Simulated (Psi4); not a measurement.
**M06-L/def2-TZVP run of CH2N2 (cyanamide)**

What is the energy change on altering one bond length of CH2N2 (cyanamide) at M06-L/def2-TZVP? The job is set up through a Python script.

Program for the calculation: Psi4 1.11.

**The experiment to reproduce.**

From NIST CCCBDB, for the gas: dipole moment 4.32 D.

The results are compared with them further down.

### Step 1. The structure to begin with

The species is CH2N2 (5 atoms), meant as a singlet with charge 0. As SMILES, `N#CN`. Geometry: relaxed at PBE0-D4/def2-TZVP.

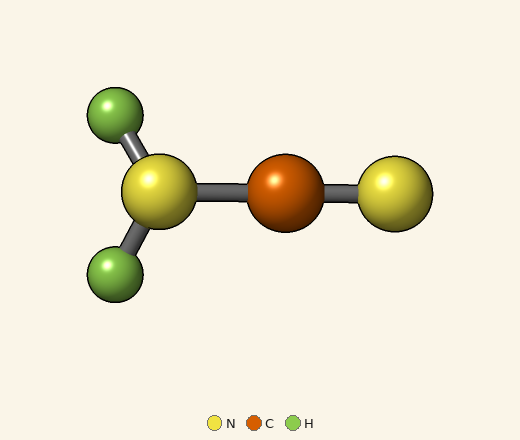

The structure, seen from a chosen angle (nitrogen yellow, carbon orange, hydrogen green).

### Step 2. A single-point energy at M06-L/def2-TZVP

Input file run.py:

```python
import psi4

psi4.set_memory('2200 MB')
psi4.set_num_threads(1)
psi4.set_output_file('output.dat', False)

geom = psi4.geometry("""
0 1
N      0.447810    -1.270520     1.345510
C      0.216740    -0.523780     0.496350
N     -0.007960     0.313840    -0.518670
H     -0.900000     0.205110    -0.976640
H      0.243420     1.275350    -0.346570
units angstrom
symmetry c1
no_reorient
no_com
""")

options = {'reference': 'rks', 'puream': True, 'e_convergence': 1e-09, 'd_convergence': 1e-08, 'scf_type': 'pk', 'dft_radial_points': 99, 'dft_spherical_points': 590}
psi4.set_options(options)

e, wfn = psi4.energy('m06-l/def2-TZVP', molecule=geom, return_wfn=True)
psi4.oeprop(wfn, 'LOWDIN_CHARGES', 'DIPOLE', 'QUADRUPOLE', title='M06-L')
print('E =', round(e, 9))
for k, v in sorted(psi4.core.scalar_variables().items()):
    print(f'{k:45s} {v:18.10f}')
```

On the command line:

```bash
$ python run.py
```

output.dat:

```text
[...]
  Running in c1 symmetry.
[...]
  Nuclear repulsion =   59.596520300164052
[...]
  Multiplicity = 1
[...]
  Nalpha       = 11
  Nbeta        = 11
[...]
    Number of basis functions: 105
[...]
   @RKS iter   1:  -148.53473020509082   -2.63632e-01   7.94971e-03 DIIS/ADIIS
[...]
   @RKS iter  12:  -148.82653976363619   -4.54747e-12   4.77307e-09 DIIS
[...]
    Orbital Energies [Eh]
    ---------------------
    Doubly Occupied:
       1A    -14.236369     2A    -14.151535     3A    -10.101716
       4A     -0.936676     5A     -0.841519     6A     -0.566655
       7A     -0.529509     8A     -0.373490     9A     -0.319430
      10A     -0.304619    11A     -0.250333
[...]
  @RKS Final Energy:  -148.82653976363619
   => Energetics <=
    Nuclear Repulsion Energy =             59.5965203001640518
    One-Electron Energy =                -318.6061696344593202
    Two-Electron Energy =                 130.1518299999340798
    DFT Exchange-Correlation Energy =     -19.9687204292750131
    Empirical Dispersion Energy =           0.0000000000000000
    VV10 Nonlocal Energy =                  0.0000000000000000
    Total Energy =                       -148.8265397636361911
[...]
 Multipole Moments:
 ------------------------------------------------------------------------------------
     Multipole            Electronic (a.u.)      Nuclear  (a.u.)        Total (a.u.)
 ------------------------------------------------------------------------------------
 L = 1.  Multiply by 2.5417464519 to convert [e a0] to [Debye]
 Dipole X            :         -7.6703963            7.0350913           -0.6353050
 Dipole Y            :         17.1132828          -15.7961829            1.3170999
 Dipole Z            :        -15.1491566           14.0647969           -1.0843597
 Magnitude           :                                                    1.8204946
 L = 2.  Multiply by 1.3450342976 to convert [e a0^2] to [Debye ang]
 Quadrupole XX       :        -21.4879464            9.1251090          -12.3628374
 Quadrupole XY       :         17.4959827          -16.2677925            1.2281902
[...]
```

On the terminal:

```text
E = -148.826539764
CURRENT ENERGY                                   -148.8265397636
CURRENT REFERENCE ENERGY                         -148.8265397636
DD SOLVATION ENERGY                                 0.0000000000
DFT FUNCTIONAL TOTAL ENERGY                      -148.8265397636
DFT TOTAL ENERGY                                 -148.8265397636
DFT VV10 ENERGY                                     0.0000000000
DFT XC ENERGY                                     -19.9687204293
GRID ELECTRONS ALPHA                               10.9999999934
GRID ELECTRONS BETA                                10.9999999934
GRID ELECTRONS TOTAL                               21.9999999868
NUCLEAR REPULSION ENERGY                           59.5965203002
ONE-ELECTRON ENERGY                              -318.6061696345
PCM POLARIZATION ENERGY                             0.0000000000
PE ENERGY                                           0.0000000000
SCF ITERATION ENERGY                             -148.8265397636
SCF ITERATIONS                                     12.0000000000
SCF TOTAL ENERGY                                 -148.8265397636
TWO-ELECTRON ENERGY                               130.1518299999
XC GRID RADIAL POINTS                              99.0000000000
XC GRID SPHERICAL POINTS                          590.0000000000
XC GRID TOTAL POINTS                           279816.0000000000
```

It took 21 s on 1 thread of Intel Xeon 6975P-C (Granite Rapids), shared host; peak memory 1.1 GiB.

### Step 3. The distorted shape

Input file run.py:

```python
import psi4

psi4.set_memory('2200 MB')
psi4.set_num_threads(1)
psi4.set_output_file('run.log', False)

molecule = psi4.geometry("""
0 1
N      0.515226    -1.521827     1.650041
C      0.284156    -0.775087     0.800881
N     -0.007960     0.313840    -0.518670
H     -0.900000     0.205110    -0.976640
H      0.243420     1.275350    -0.346570
symmetry c1
no_reorient
no_com
""")

options = {'reference': 'rks', 'puream': True, 'e_convergence': 1e-09, 'd_convergence': 1e-08, 'scf_type': 'pk', 'dft_radial_points': 99, 'dft_spherical_points': 590}
psi4.set_options(options)

E, wfn = psi4.energy("m06-l/def2-TZVP", molecule=molecule, return_wfn=True)
print(f'm06-l/def2-TZVP energy: {E:.10f} Eh')
```

On the command line:

```bash
$ python run.py
```

run.log:

```text
[...]
  Running in c1 symmetry.
[...]
  Nuclear repulsion =   53.547370519131967
[...]
  Multiplicity = 1
[...]
  Nalpha       = 11
  Nbeta        = 11
[...]
    Number of basis functions: 105
[...]
   @RKS iter   1:  -148.47125069418729   -5.46630e-01   7.98936e-03 DIIS/ADIIS
[...]
   @RKS iter  12:  -148.75420591673077   -3.46745e-12   7.75286e-09 DIIS
[...]
    Orbital Energies [Eh]
    ---------------------
    Doubly Occupied:
       1A    -14.244823     2A    -14.184411     3A    -10.135729
       4A     -0.881697     5A     -0.847310     6A     -0.496301
       7A     -0.495723     8A     -0.346505     9A     -0.337783
      10A     -0.328843    11A     -0.264640
[...]
  @RKS Final Energy:  -148.75420591673077
   => Energetics <=
    Nuclear Repulsion Energy =             53.5473705191319667
    One-Electron Energy =                -306.5666425567483770
    Two-Electron Energy =                 124.0623164575726065
    DFT Exchange-Correlation Energy =     -19.7972503366869290
    Empirical Dispersion Energy =           0.0000000000000000
    VV10 Nonlocal Energy =                  0.0000000000000000
    Total Energy =                       -148.7542059167307684
[...]
 Multipole Moments:
 ------------------------------------------------------------------------------------
     Multipole            Electronic (a.u.)      Nuclear  (a.u.)        Total (a.u.)
 ------------------------------------------------------------------------------------
 L = 1.  Multiply by 2.5417464519 to convert [e a0] to [Debye]
 Dipole X            :         -9.2756195            8.6912624           -0.5843571
 Dipole Y            :         23.1010433          -21.9699011            1.1311422
 Dipole Z            :        -22.4069760           21.5460393           -0.8609366
 Magnitude           :                                                    1.5369345
[...]
```

The script printed:

```text
m06-l/def2-TZVP energy: -148.7542059167 Eh
```

Run time: 19 s. Hardware: 1 thread of Intel Xeon 6975P-C (Granite Rapids), shared host; peak memory 1.1 GiB.

### Step 4. What came out

Level: M06-L/def2-TZVP.

| quantity | value |
| --- | --- |
| first shape: total energy | -148.82654 Eh |
| first shape: dipole moment | 4.63 D |
| first shape: HOMO energy | -6.81 eV |
| first shape: LUMO energy | 0.13 eV |
| first shape: HOMO–LUMO gap | 6.94 eV |
| distorted shape: total energy | -148.75421 Eh |
| distorted shape: dipole moment | 3.91 D |
| distorted shape: HOMO energy | -7.20 eV |
| distorted shape: LUMO energy | -2.16 eV |
| distorted shape: HOMO–LUMO gap | 5.04 eV |
| energy change with the C2–N3 bond stretched from 1.335 to 1.736 Å | 1.968 eV |

With the C2–N3 bond stretched from 1.335 to 1.736 Å the energy rises by 1.97 eV (190 kJ/mol). The first shape isn't relaxed at this level, so the change isn't measured from a minimum. Experiment gives 4.32 D for the dipole moment (NIST CCCBDB), so the computed value is 0.31 D (7 %) too high.
